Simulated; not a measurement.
# A sum rule for CsI

CsI, cubic, space group Pm3̄m (No. 221), with a = 4.567 Å. The response was computed with r²SCAN, for independent particles, on a mesh of 8 × 8 × 8 k-points with the bands interpolated in between, with Gaussian lines of 0.17 eV full width.

All transitions between bands add to the electrons' share of the dielectric constant, ε∞, each weighted by the inverse of its energy.

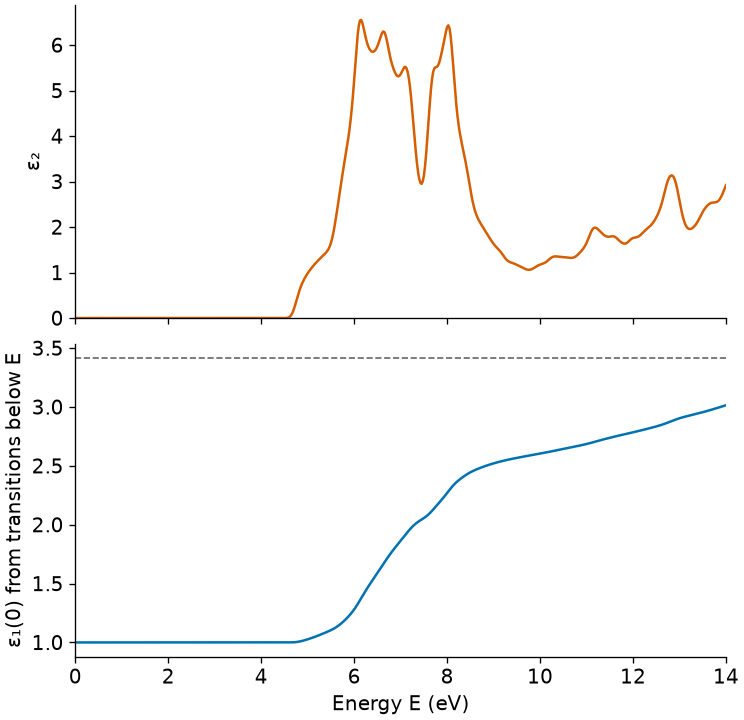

The lower curve adds up the transitions by ε₁(0) = 1 + (2/π) ∫ ε₂(E)/E dE, from zero to the energy on the axis. The dashed line marks where the run's own curve of ε₁ starts, 3.42. Half of what exceeds 1 is reached at 7.9 eV; transitions above 10 eV add 0.81. The integral ends at 3.01; the missing 0.40 belongs to transitions beyond the plot. Weighted with E instead of 1/E, the same integral counts electrons: up to 14 eV it comes to 9.8 electrons for each CsI.

Local fields, left out here, as a rule lower ε∞. The attraction between electron and hole is left out; with a gap this wide it binds excitons that shape the first part of a measured spectrum. r²SCAN as a rule gives too small a gap, and with it too large a dielectric constant. Spin–orbit coupling, sizeable for I, isn't included.

Run time: 23 s on 4 threads of Arm Neoverse V1, shared host (SCF, optical response and bands, r2SCAN, CsI, 2 atoms, k-mesh 5×5×5, cutoff 500 eV, dense mesh 8×8×8).
